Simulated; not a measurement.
# Run report: Al$_{2}$O$_{3}$, single-point calculation

Al$_{2}$O$_{3}$ (R3m, 10 atoms in the cell), computed with DFT r2SCAN, scalar-relativistic, plane waves, PAW, no spin polarisation.

The structure derives from a Materials Project entry. It belongs to a series of runs on one base structure; here: the relaxed cell repeated 2 times.

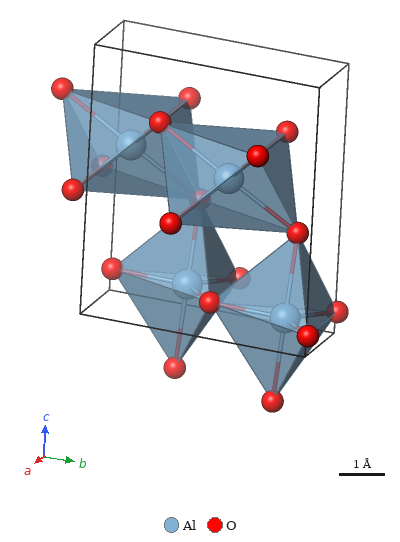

*The structure (polyhedral view of the cell of the calculation, seen slightly off an axis; polyhedra are completed across the faces of the cell). An atom can appear more than once, as a periodic image.*

Results in brief

- outcome: converged
- space group (tolerance 0.01 Å): R3m (160)
- electrons treated: 48
- free energy: −5589.5616 eV
- Fermi energy: 9.946 eV
- gap on the k-point mesh: 5.07 eV
- pressure: 0.00 GPa
- largest force (length of the vector): 0.001 eV/Å
- hardware: 2 threads of Intel Xeon @ 2.50GHz (Skylake/Cascade Lake), 32 GiB of memory available, shared host
- wall time: 53 s (CPU time 1.7 min)
- peak memory: 0.71 GiB

Input file
```yaml
crystal:
  lattice:
    - [-3.0027803822, 0.0, 0.0]
    - [0.0, 5.200968186, 0.0]
    - [1.5013901911, -0.866828031, -5.7800285107]
  atoms:
    - { symbol: Al, position: [0.7895739937, 0.5965246646, 0.5791479873] }
    - { symbol: Al, position: [0.2895739937, 0.0965246646, 0.5791479873] }
    - { symbol: Al, position: [0.539977899, 0.8466592997, 0.079955798] }
    - { symbol: Al, position: [0.039977899, 0.3466592997, 0.079955798] }
    - { symbol: O, position: [0.542075507, 0.514025169, 0.0841510139] }
    - { symbol: O, position: [0.042075507, 0.014025169, 0.0841510139] }
    - { symbol: O, position: [0.3731991493, 0.7910663831, 0.7463982987] }
    - { symbol: O, position: [0.8731991493, 0.2910663831, 0.7463982987] }
    - { symbol: O, position: [0.709674981, 0.9032249937, 0.419349962] }
    - { symbol: O, position: [0.209674981, 0.4032249937, 0.419349962] }
basis:
  ecutwfc: 500
kpoints:
  mp_grid: { grid: [8, 6, 8] }
hamiltonian:
  xc: r2scan
scf:
  occupations: { method: gaussian, width: 0.05 }
output:
  forces: true
  stress: true
  eigenvalues: true
```

Launched with:
```bash
dft run input.yaml --threads 2 --pin off --max-ram 5120MiB --backend cpu --events-out ev --progress --plain --runs-dir out
```

Log
```
Engine: dft, x86_64-unknown-linux-gnu
Pseudopotentials: kind: paw
Pseudopotential: Al, paw, valence charge 3, recommended cutoff 500 eV (meta_gga), Al.paw
Pseudopotential: O, paw, valence charge 6, recommended cutoff 500 eV (meta_gga), O.paw
Functional definition: r2SCAN
  parameter k0 = 0.174
  parameter k1 = 0.065
  parameter a1 = 4.9479
  exchange = r2scan_x(k0 = k0, k1 = k1, a1 = a1)
  correlation = r2scan_c
Crystal: 10 atoms, lattice volume = 90.269 Å³
Basis set: ecut = 500 eV, 2285 PW (Γ), exchange–correlation on 96×160×180 points (64 copies of the dense FFT grid, shifted against one another)
Bands: 34, of which v1, the nominal top of the filled ones, is band 24 counted from 1 (23 counted from 0)
Symmetry: 4 space group operations
Space group: R3m (ITA 160), of the structure as read, at distance tolerance 4.5e-5 Å
k-points: 114 of 384 (time reversal used)
Non-local potential: Al, projectors of the file, l = 0: 2, l = 1: 2, l = 2: 1
Non-local potential: O, projectors of the file, l = 0: 2, l = 1: 2, l = 2: 1
PAW form: soft (Blöchl's): semilocal exchange-correlation on the pseudo side does not see the compensation charge
PAW frozen core: Al, regenerated for the run's functional (the file was generated under x = pbe(κ = 0.804, μ = 0.2195149727645171), c = pbe(β = 0.06672455060314922))
PAW frozen core: O, regenerated for the run's functional (the file was generated under x = pbe(κ = 0.804, μ = 0.2195149727645171), c = pbe(β = 0.06672455060314922))
PAW one-centre angular grid: Al, 302 points (default); XC on 160 Gauss nodes
PAW one-centre angular grid: O, 302 points (default); XC on 160 Gauss nodes
Initial density: superposition of atomic densities (neutral atoms: chi_scale 0, normalization atom), corrected by the library's trained network
Initial wavefunctions: pseudopotential atomic-orbital guess
Functional: x = r2scan, c = r2scan; τ floored in thin density (d = 2e-4 eV/Å³)
SCF iter   1: F=—  HF=-5589.108395 eV  |F-HF|=—  |Δ(HF+E_count)|=         —  Δρ=9.20e-3  dr2=8.06e-2  dr2_τ=6.39e-1  ethr=1.77e-3  ⟨swp⟩=7.3  Hψ=20772  notcnv=0  defer=71
preconditioner: auto → Resta (q_TF=auto, 2.456 Å⁻¹)  ε∞=3.2  [insulator: Δε(μ)=5.077 eV  Ē_g=18.127 eV  σ=0.050 eV  W_gap=1.00  n_scr=22 (ndim 8)  ℏωp=27.1 eV  f_vac=0.000  D(μ)=0.00/eV (n_scr^D=0)  ε∞_Penn≈3.2]
SCF iter   2: F=—  HF=-5589.565317 eV  |F-HF|=—  |Δ(HF+E_count)|=   4.57e-1  Δρ=5.77e-3  dr2=2.24e-2  dr2_τ=1.57e-3  ethr=1.68e-4  ⟨swp⟩=3.0  Hψ=8785  notcnv=0  defer=476
SCF iter   3: F=—  HF=-5589.561812 eV  |F-HF|=—  |Δ(HF+E_count)|=   3.50e-3  Δρ=1.46e-3  dr2=1.12e-3  dr2_τ=2.36e-4  ethr=4.67e-5  ⟨swp⟩=2.2  Hψ=6125  notcnv=0  defer=248
automatic band count: iteration 3 solves 32 bands in place of 34: the levels show a gap, and the empty bands left out lie too high to hold charge; the band table lists the bands solved (type scf.n_extra_bands for more)
SCF iter   4: F=—  HF=-5589.561719 eV  |F-HF|=—  |Δ(HF+E_count)|=   9.29e-5  Δρ=7.74e-4  dr2=4.13e-4  dr2_τ=7.50e-5  ethr=2.34e-6  ⟨swp⟩=2.0  Hψ=5905  notcnv=0  defer=248
SCF iter   5: F=—  HF=-5589.561613 eV  |F-HF|=—  |Δ(HF+E_count)|=   1.06e-4  Δρ=1.36e-4  dr2=1.61e-5  dr2_τ=1.16e-6  ethr=8.60e-7  ⟨swp⟩=2.1  Hψ=5514  notcnv=0  defer=248
SCF iter   6: F=—  HF=-5589.561608 eV  |F-HF|=—  |Δ(HF+E_count)|=   5.09e-6  Δρ=7.77e-5  dr2=5.04e-6  dr2_τ=2.30e-7  ethr=3.36e-8  ⟨swp⟩=2.0  Hψ=6115  notcnv=0  defer=248
SCF iter   7: F=-5589.561607 eV  HF=-5589.561607 eV  |F-HF|=2.28e-9  |Δ(HF+E_count)|=   7.21e-7  Δρ=1.18e-5  dr2=9.63e-8  dr2_τ=7.27e-9  ethr=2.08e-10  ⟨swp⟩=10.1  Hψ=18323  notcnv=0
SCF 1 converged in 7 iterations: F = -5589.561607 eV  dr2 = 9.63e-8
  greatest PAW one-centre occupation: 0.872 electrons in one spin orbital (limit 2), on the O atom at site 5 (counted from 0), in its partial waves of l = 0
```

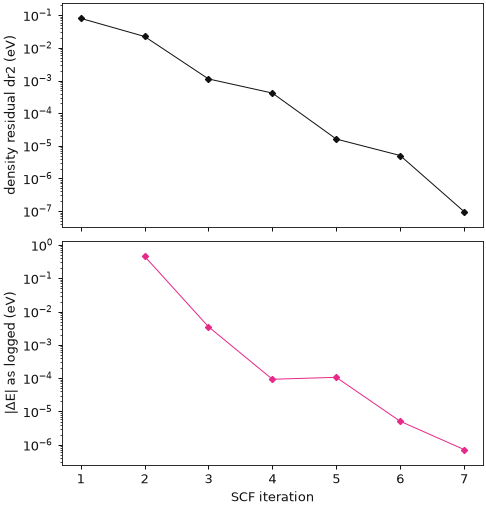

*Convergence of the self-consistent field: density residual dr2 and size of the energy change against the SCF iteration.*

The residual falls at every step.

```
SCF converged after 7 iterations
Free energy (F): -5589.561607 eV
Harris-Foulkes:  -5589.561607 eV  (|F-HF|=2.28e-9)
Internal energy: -5589.561607 eV  (E = F + TS)
E sigma→0 (E₀):  -5589.561607 eV
Fermi energy:    9.945859 eV
--- Per-component energies (eV) ---
  E_band       = 6.216143
  E_kinetic    = 1188.510850
  E_local      = -2078.737835  (includes V_loc(G=0)·N_el)
  E_nonlocal   = 319.269026
  E_hartree    = 773.614600
  E_xc         = -599.552880
  E_vxc        = -776.634567  (∫ρ·V_xc dr)
  E_paw        = -2856.664134  (= ΣΔE_a)
  E_vpaw       = -240.766265  (= ΣTr[D̂ρ^β])
  E_aug_tail   = 0.006534  (compensation charges beyond the density's cutoff)
  E_vtau       = 47.328466  (kinetic-family band-sum trace: ∫τ·v_τ [+ j·A + Jᵃ·Aᵃ] dr)
  E_ewald      = -2335.575690
  E_core_change = -0.432078  (= ΣΔE_core)
  E_smearing   = -0.000000  (= −TS)
  E_closure    = 0.000000  (closes the sum)
  Σ components = -5589.561607   (vs F -5589.561607, Δ=0.00e0)
--- Forces (eV/Å), atoms counted from 1 ---
  atom   1  Al     0.00000000    -0.00000371    -0.00024990
  atom   2  Al     0.00000000    -0.00000371    -0.00024990
  atom   3  Al    -0.00000000    -0.00013139    -0.00015867
  atom   4  Al    -0.00000000    -0.00013139    -0.00015867
  atom   5  O      0.00000000     0.00013030    -0.00062975
  atom   6  O      0.00000000     0.00013030    -0.00062975
  atom   7  O      0.00000000     0.00000098     0.00009677
  atom   8  O      0.00000000     0.00000098     0.00009677
  atom   9  O      0.00000000     0.00000803     0.00038515
  atom  10  O      0.00000000     0.00000803     0.00038515
  max |Σ_I F_I| component: 1.11e-3 eV/Å
--- Stress (GPa, compression-positive) ---
        0.005164       0.000000       0.000000
        0.000000       0.004958       0.000038
        0.000000       0.000011      -0.012861
  P = ⅓ Tr σ = -0.0009 GPa (-0.009 kbar)
--- Band table (eV; the first three rows and the last of 114) ---
  k-point 0: bands = ["-13.3968", "-12.1419", "-11.6317", "-10.8313", "-10.4814", "-10.3592", "-0.0676", "1.6589", "2.2231", "2.3574", "2.8421", "2.8942", "3.4307", "3.4307", "4.3822", "4.4918", "5.0810", "5.4870", "5.4870", "6.2637", "6.4022", "6.4022", "6.4943", "7.4132", "12.4785", "15.1909", "16.0129", "16.1548", "16.4737", "17.9966", "20.0221", "20.9795"]
  k-point 1: bands = ["-13.3704", "-12.1397", "-11.7281", "-10.8339", "-10.4032", "-10.3600", "-0.0472", "1.5203", "2.0315", "2.3900", "2.8273", "3.3119", "3.4286", "3.4286", "4.2259", "4.5369", "5.2808", "5.4971", "5.4971", "6.2283", "6.3940", "6.3940", "6.4015", "7.2422", "12.6375", "15.1652", "15.8619", "16.1550", "16.5094", "17.8886", "20.0986", "20.9346"]
  k-point 2: bands = ["-13.2986", "-12.1344", "-11.9369", "-10.8401", "-10.3618", "-10.2463", "-0.0040", "1.3580", "1.6452", "2.5530", "2.7935", "3.4236", "3.4237", "3.9746", "4.1450", "4.6511", "5.5209", "5.5221", "5.5221", "6.1357", "6.1991", "6.3736", "6.3736", "6.7889", "13.0497", "15.1004", "15.5056", "16.1102", "16.5711", "17.6938", "20.2431", "20.9081"]
  k-point 113: bands = ["-12.1344", "-12.1344", "-10.8401", "-10.8401", "-10.3618", "-10.3618", "-0.0040", "-0.0040", "1.3580", "1.3580", "2.5530", "2.5530", "2.7935", "2.7935", "4.1450", "4.1450", "4.6511", "4.6511", "5.5209", "5.5209", "6.1357", "6.1357", "6.1991", "6.1991", "15.1004", "15.1004", "16.5711", "16.5711", "17.6938", "17.6938", "20.2431", "20.2431"]
```

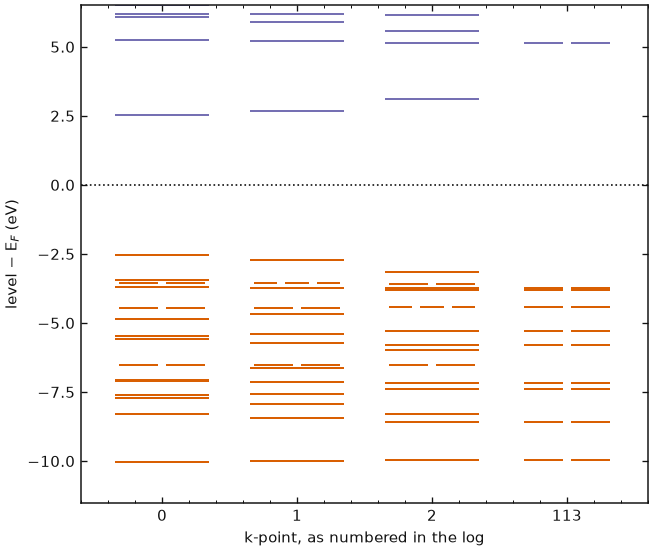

*Kohn–Sham levels near the Fermi level (dotted) at the few k-points that the log prints; levels within 0.02 eV of each other stand side by side.*

Among these points the highest filled and lowest empty levels are 5.07 eV apart, which is the gap on the mesh.
